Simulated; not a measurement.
## The substitutional impurity Ti_Mg in MgO (Fm-3m) at charge 0

Aim: the structure, spin and electronic states of Ti_Mg in MgO (Fm-3m) with charge 0. The model is a cell of 54 host atoms with 1 Mg taken out and 1 Ti put in.

Main program and level: unnamed code; plane-wave PAW DFT, r2SCAN; relaxation and single points of a defect supercell.

### Step 1. The starting structure

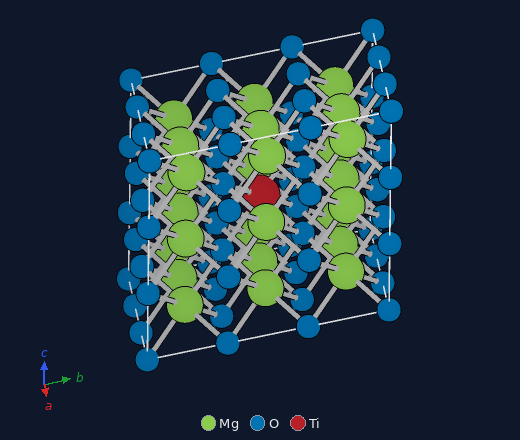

Start, viewed slightly off an axis; magnesium green, oxygen blue, titanium red. Bonds to atoms that aren't drawn are left out. Some periodic images of atoms are drawn too.

The cell holds 54 atoms: 26 Mg, 27 O and 1 Ti. Cell: a = 8.925 Å, b = 8.925 Å, c = 8.925 Å, α = 60.0°, β = 60.0°, γ = 60.0°. It derives from MgO (space group Fm-3m). Nearest the centre at fractional (0.667, 0.667, 0.333): Ti51 at 0.00 Å, O28 at 2.10 Å, O44 at 2.10 Å, O32 at 2.10 Å, O34 at 2.10 Å, O46 at 2.10 Å, O50 at 2.10 Å, Mg9 at 2.98 Å.

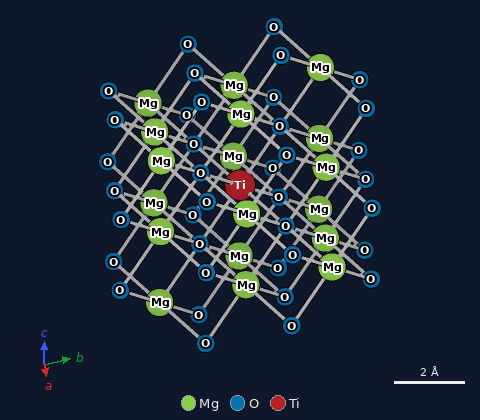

The atoms within 5 Å of the centre.

Screening for the image-charge correction: ε∞ = 3.24, ε0 = 10.37, from a response run on this crystal (DFPT, PBEsol) at that run's own cell.

The cell's shortest repeat is 8.9 Å.

### Step 2. Geometry, r2SCAN

Random displacements of about 0.05 Å break the site symmetry at the start, so that the relaxation can reach a distorted minimum if there is one. Forces are taken at one point at (¼, ¼, ¼).

File q0.relax/input.yaml:

```yaml
crystal:
  lattice:
    - [0.0, 6.31124291, 6.31124291]
    - [6.31124291, 0.0, 6.31124291]
    - [6.31124291, 6.31124291, 0.0]
  atoms:
    - { symbol: Mg, position: [0.0, 0.0, 0.0] }
    - { symbol: O, position: [0.16666667, 0.16666667, 0.16666667] }
    - { symbol: Mg, position: [0.0, 0.0, 0.33333333] }
    - { symbol: O, position: [0.16666667, 0.16666667, 0.5] }
    - { symbol: Mg, position: [0.0, 0.0, 0.66666667] }
    - { symbol: O, position: [0.16666667, 0.16666667, 0.83333333] }
    - { symbol: Mg, position: [0.0, 0.33333333, 0.0] }
    - { symbol: O, position: [0.16666667, 0.5, 0.16666667] }
    - { symbol: Mg, position: [0.0, 0.33333333, 0.33333333] }
    - { symbol: O, position: [0.16666667, 0.5, 0.5] }
    - { symbol: Mg, position: [0.0, 0.33333333, 0.66666667] }
    - { symbol: O, position: [0.16666667, 0.5, 0.83333333] }
    - { symbol: Mg, position: [0.0, 0.66666667, 0.0] }
    - { symbol: O, position: [0.16666667, 0.83333333, 0.16666667] }
    - { symbol: Mg, position: [0.0, 0.66666667, 0.33333333] }
    - { symbol: O, position: [0.16666667, 0.83333333, 0.5] }
    - { symbol: Mg, position: [0.0, 0.66666667, 0.66666667] }
    - { symbol: O, position: [0.16666667, 0.83333333, 0.83333333] }
    - { symbol: Mg, position: [0.33333333, 0.0, 0.0] }
    - { symbol: O, position: [0.5, 0.16666667, 0.16666667] }
    - { symbol: Mg, position: [0.33333333, 0.0, 0.33333333] }
    - { symbol: O, position: [0.5, 0.16666667, 0.5] }
    - { symbol: Mg, position: [0.33333333, 0.0, 0.66666667] }
    - { symbol: O, position: [0.5, 0.16666667, 0.83333333] }
    - { symbol: Mg, position: [0.33333333, 0.33333333, 0.0] }
    - { symbol: O, position: [0.5, 0.5, 0.16666667] }
    - { symbol: Mg, position: [0.33333333, 0.33333333, 0.33333333] }
    - { symbol: O, position: [0.5, 0.5, 0.5] }
    - { symbol: Mg, position: [0.33333333, 0.33333333, 0.66666667] }
    - { symbol: O, position: [0.5, 0.5, 0.83333333] }
    - { symbol: Mg, position: [0.33333333, 0.66666667, 0.0] }
    - { symbol: O, position: [0.5, 0.83333333, 0.16666667] }
    - { symbol: Mg, position: [0.33333333, 0.66666667, 0.33333333] }
    - { symbol: O, position: [0.5, 0.83333333, 0.5] }
    - { symbol: Mg, position: [0.33333333, 0.66666667, 0.66666667] }
    - { symbol: O, position: [0.5, 0.83333333, 0.83333333] }
    - { symbol: Mg, position: [0.66666667, 0.0, 0.0] }
    - { symbol: O, position: [0.83333333, 0.16666667, 0.16666667] }
    - { symbol: Mg, position: [0.66666667, 0.0, 0.33333333] }
    - { symbol: O, position: [0.83333333, 0.16666667, 0.5] }
    - { symbol: Mg, position: [0.66666667, 0.0, 0.66666667] }
    - { symbol: O, position: [0.83333333, 0.16666667, 0.83333333] }
    - { symbol: Mg, position: [0.66666667, 0.33333333, 0.0] }
    - { symbol: O, position: [0.83333333, 0.5, 0.16666667] }
    - { symbol: Mg, position: [0.66666667, 0.33333333, 0.33333333] }
    - { symbol: O, position: [0.83333333, 0.5, 0.5] }
    - { symbol: Mg, position: [0.66666667, 0.33333333, 0.66666667] }
    - { symbol: O, position: [0.83333333, 0.5, 0.83333333] }
    - { symbol: Mg, position: [0.66666667, 0.66666667, 0.0] }
    - { symbol: O, position: [0.83333333, 0.83333333, 0.16666667] }
    - { symbol: Ti, position: [0.66666667, 0.66666667, 0.33333333] }
    - { symbol: O, position: [0.83333333, 0.83333333, 0.5] }
    - { symbol: Mg, position: [0.66666667, 0.66666667, 0.66666667] }
    - { symbol: O, position: [0.83333333, 0.83333333, 0.83333333] }
  host:
    repeats: [3, 3, 3]
    atoms:
      - { symbol: Mg, position: [0.0, 0.0, 0.0] }
      - { symbol: O, position: [0.5, 0.5, 0.5] }
basis:
  ecutwfc: 500
  xc_grid: 2
hamiltonian:
  xc: r2scan
  pseudopotentials: { kind: paw, paw: { folder: soft_1 } }
kpoints:
  mp_grid: { grid: [1, 1, 1], shift: [0.25, 0.25, 0.25] }
scf:
  occupations: { method: fixed }
  max_iter: 80
output:
  forces: true
  charged_corrections:
    epsilon: 3.24
    static_epsilon: 10.37
    defect_position: [0.666667, 0.666667, 0.333333]
relax:
  f_tol: 0.02
  max_steps: 80
  random_displacement: { amplitude: 0.05, seed: 246 }
checkpoint:
  write: "../q0.relax.run"
  compress: false
  write_wavefunctions: true
  write_every: 100000
```

Command:

```
$ dft run input.yaml --threads 4 --pin off --max-ram 15073MiB --backend cpu --events-out ev --progress --plain --runs-dir out
```

Numbers of over 12 decimals in the logs are rounded to 6 here.

Log:

```text
[... repeated set-up lines and file paths are left out, and long positions are rounded to six places ...]
Engine: dft, x86_64-unknown-linux-gnu
Pseudopotentials: kind: paw
Pseudopotential: Mg, paw, valence charge 10, recommended cutoff 500 eV (meta_gga), soft_1/Mg.paw
Pseudopotential: O, paw, valence charge 6, recommended cutoff 500 eV (meta_gga), soft_1/O.paw
Pseudopotential: Ti, paw, valence charge 12, recommended cutoff 500 eV (meta_gga), soft_1/Ti.paw
Functional definition: r2SCAN
  parameter k0 = 0.174
  parameter k1 = 0.065
  parameter a1 = 4.9479
  exchange = r2scan_x(k0 = k0, k1 = k1, a1 = a1)
  correlation = r2scan_c
Crystal: 54 atoms, lattice volume = 502.776 Å³
Basis set: ecut = 500 eV, 12675 PW (Γ), exchange–correlation on 144×144×144 points (8 copies of the dense FFT grid, shifted against one another)
Bands: 271, of which v1, the nominal top of the filled ones, is band 217 counted from 1 (216 counted from 0)
Symmetry: 1 space group operations
k-points: 1
Non-local potential: Mg, projectors of the file, l = 0: 3, l = 1: 2, l = 2: 1
Non-local potential: O, projectors of the file, l = 0: 2, l = 1: 2, l = 2: 1
Non-local potential: Ti, projectors of the file, l = 0: 3, l = 1: 2, l = 2: 3, l = 3: 1
PAW form: soft (Blöchl's): semilocal exchange-correlation on the pseudo side does not see the compensation charge
PAW frozen core: Mg, regenerated for the run's functional (the file was generated under x = pbe(κ = 0.804, μ = 0.219515), c = pbe(β = 0.066725))
PAW frozen core: O, regenerated for the run's functional (the file was generated under x = pbe(κ = 0.804, μ = 0.219515), c = pbe(β = 0.066725))
PAW frozen core: Ti, regenerated for the run's functional (the file was generated under x = pbe(κ = 0.804, μ = 0.219515), c = pbe(β = 0.066725))
PAW one-centre angular grid: Mg, 302 points (default); XC on 224 Gauss nodes
PAW one-centre angular grid: O, 302 points (default); XC on 160 Gauss nodes
PAW one-centre angular grid: Ti, 590 points (default); XC on 160 Gauss nodes
Initial density: superposition of atomic densities (chi_scale 0.1, normalization cell, long waves kept (reshape's long-wave potential 0.05 eV rms))
Initial wavefunctions: pseudopotential atomic-orbital guess
Functional: x = r2scan, c = r2scan; τ floored in thin density (d = 2e-4 eV/Å³)
SCF iter   1: F=—  HF=-68017.374733 eV  |F-HF|=—  |Δ(HF+E_count)|=         —  Δρ=8.56e-2  dr2=2.35e1  dr2_τ=2.02e0  ethr=3.10e-3  ⟨swp⟩=5.0  Hψ=760  notcnv=0  defer=51
preconditioner: auto → Resta (q_TF=auto, 2.662 Å⁻¹)  ε∞=3.2  [insulator: Δε(μ)=0.024 eV  Ē_g=16.504 eV  n_scr=168 (ndim 8)  ℏωp=24.5 eV  f_vac=0.000  ε∞_Penn≈3.2]
SCF iter   2: F=—  HF=-68024.692050 eV  |F-HF|=—  |Δ(HF+E_count)|=    7.32e0  Δρ=5.59e-2  dr2=2.18e1  dr2_τ=9.29e-1  ethr=3.10e-3  ⟨swp⟩=4.0  Hψ=491  notcnv=0  defer=51
SCF iter   3: F=—  HF=-68027.753331 eV  |F-HF|=—  |Δ(HF+E_count)|=    3.06e0  Δρ=5.03e-2  dr2=1.32e1  dr2_τ=7.99e-1  ethr=3.10e-3  ⟨swp⟩=4.0  Hψ=490  notcnv=0  defer=50
SCF iter   4: F=—  HF=-68027.699696 eV  |F-HF|=—  |Δ(HF+E_count)|=   5.36e-2  Δρ=3.44e-2  dr2=4.90e0  dr2_τ=4.96e-1  ethr=3.03e-3  ⟨swp⟩=3.0  Hψ=409  notcnv=0  defer=49
SCF iter   5: F=—  HF=-68027.666548 eV  |F-HF|=—  |Δ(HF+E_count)|=   3.31e-2  Δρ=2.76e-2  dr2=2.91e0  dr2_τ=1.69e-1  ethr=1.13e-3  ⟨swp⟩=3.0  Hψ=404  notcnv=0  defer=52
SCF iter   6: F=—  HF=-68027.611304 eV  |F-HF|=—  |Δ(HF+E_count)|=   5.52e-2  Δρ=2.77e-2  dr2=2.49e0  dr2_τ=1.79e-1  ethr=6.71e-4  ⟨swp⟩=2.0  Hψ=226  notcnv=0  defer=51
SCF iter   7: F=—  HF=-68027.448620 eV  |F-HF|=—  |Δ(HF+E_count)|=   1.63e-1  Δρ=2.81e-2  dr2=1.72e0  dr2_τ=2.18e-1  ethr=5.74e-4  ⟨swp⟩=3.0  Hψ=405  notcnv=0  defer=52
SCF iter   8: F=—  HF=-68027.759315 eV  |F-HF|=—  |Δ(HF+E_count)|=   3.11e-1  Δρ=3.49e-2  dr2=1.42e1  dr2_τ=3.35e-1  ethr=3.96e-4  ⟨swp⟩=3.0  Hψ=407  notcnv=0  defer=51  recentre
SCF iter   9: F=—  HF=-68027.569942 eV  |F-HF|=—  |Δ(HF+E_count)|=   1.89e-1  Δρ=2.61e-2  dr2=1.82e0  dr2_τ=7.91e-2  ethr=3.96e-4  ⟨swp⟩=4.0  Hψ=419  notcnv=0  defer=52
SCF iter  10: F=—  HF=-68027.761451 eV  |F-HF|=—  |Δ(HF+E_count)|=   1.92e-1  Δρ=2.62e-2  dr2=2.51e0  dr2_τ=1.53e-1  ethr=3.96e-4  ⟨swp⟩=3.0  Hψ=408  notcnv=0  defer=51
[...]
SCF iter  71: F=—  HF=-68027.421626 eV  |F-HF|=—  |Δ(HF+E_count)|=   2.44e-5  Δρ=2.93e-3  dr2=1.74e-2  dr2_τ=1.52e-3  ethr=4.49e-7  ⟨swp⟩=1.0  Hψ=223  notcnv=0  defer=50
SCF iter  72: F=—  HF=-68027.421593 eV  |F-HF|=—  |Δ(HF+E_count)|=   3.37e-5  Δρ=1.93e-3  dr2=8.05e-3  dr2_τ=6.50e-4  ethr=4.49e-7  ⟨swp⟩=1.0  Hψ=223  notcnv=0  defer=50
SCF iter  73: F=—  HF=-68027.421574 eV  |F-HF|=—  |Δ(HF+E_count)|=   1.90e-5  Δρ=1.29e-3  dr2=3.75e-3  dr2_τ=2.92e-4  ethr=4.49e-7  ⟨swp⟩=1.0  Hψ=223  notcnv=0  defer=50
SCF iter  74: F=—  HF=-68027.421617 eV  |F-HF|=—  |Δ(HF+E_count)|=   4.34e-5  Δρ=2.75e-3  dr2=1.78e-2  dr2_τ=1.41e-3  ethr=4.49e-7  ⟨swp⟩=1.0  Hψ=223  notcnv=0  defer=50  recentre
SCF iter  75: F=—  HF=-68027.421738 eV  |F-HF|=—  |Δ(HF+E_count)|=   1.21e-4  Δρ=5.13e-3  dr2=5.70e-2  dr2_τ=4.27e-3  ethr=4.49e-7  ⟨swp⟩=1.0  Hψ=223  notcnv=0  defer=50
SCF iter  76: F=—  HF=-68027.421991 eV  |F-HF|=—  |Δ(HF+E_count)|=   2.53e-4  Δρ=7.75e-3  dr2=1.27e-1  dr2_τ=9.50e-3  ethr=4.49e-7  ⟨swp⟩=1.0  Hψ=223  notcnv=0  defer=50
SCF iter  77: F=—  HF=-68027.421734 eV  |F-HF|=—  |Δ(HF+E_count)|=   2.57e-4  Δρ=5.27e-3  dr2=5.82e-2  dr2_τ=4.33e-3  ethr=4.49e-7  ⟨swp⟩=1.0  Hψ=223  notcnv=0  defer=50
SCF iter  78: F=—  HF=-68027.421629 eV  |F-HF|=—  |Δ(HF+E_count)|=   1.05e-4  Δρ=3.10e-3  dr2=1.89e-2  dr2_τ=1.57e-3  ethr=4.49e-7  ⟨swp⟩=1.0  Hψ=498  notcnv=0
SCF iter  79: F=—  HF=-68027.421719 eV  |F-HF|=—  |Δ(HF+E_count)|=   8.99e-5  Δρ=4.70e-3  dr2=4.76e-2  dr2_τ=3.89e-3  ethr=4.49e-7  ⟨swp⟩=1.0  Hψ=498  notcnv=0  recentre
SCF iter  80: F=—  HF=-68027.421917 eV  |F-HF|=—  |Δ(HF+E_count)|=   1.97e-4  Δρ=6.83e-3  dr2=1.02e-1  dr2_τ=8.32e-3  ethr=4.49e-7  ⟨swp⟩=1.0  Hψ=498  notcnv=0
Error: did not converge after 80 iterations: dr2 = 1.02e-1 (threshold 1.00e-5), under the density mixer `msr1`, which `scf.mixing.algorithm: auto` chose by the deck's other keys (type `scf.mixing.algorithm: msr1` to keep it); [...]
```

Elapsed: 70 s, on 4 threads of Intel Xeon Platinum 8259CL at 2.50GHz (Skylake/Cascade Lake), shared host; peak memory 1.4 GiB.

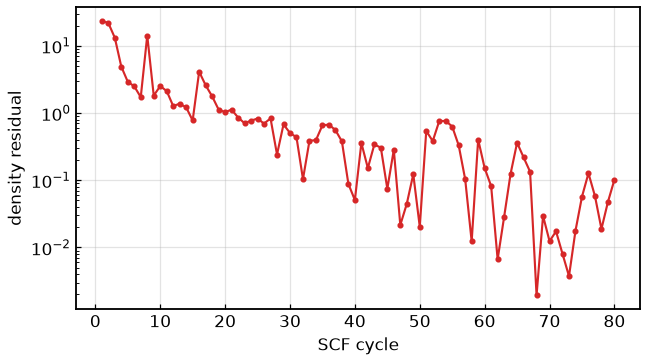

Residual by cycle in this run.

No converged result was reached; the numbers in the log don't describe the system.

After 80 cycles the residual stands at 0.10, against 0.36 at cycle 41 and a least value of 0.0019. The cap of 80 cycles in the input ended the loop.

The program's message: “Error: did not converge after 80 iterations: dr2 = 1.02e-1 (threshold 1.00e-5), under the density mixer `msr1`, which `scf.mixing.algorithm: auto` chose by the deck's other keys (type `scf.mixing.algo …”

[end of part 1 of 3]

[Logs are printed without paths, hosts, clocks, repeated set-up lines and the standing remarks that a program may print on its own settings, such as how far it seeks lower states.]

[Hosts, paths, dates, database ids (printed as entryN), source tags and the programs' standing remarks are cut or masked in the printed files.]

[A defect's name tells the site on which it was built; relaxed atoms can leave that site.]

[For some hosts the program warned that the k-mesh of the response run may be too coarse for force constants and the static dielectric constant; such warnings are not shown here.]
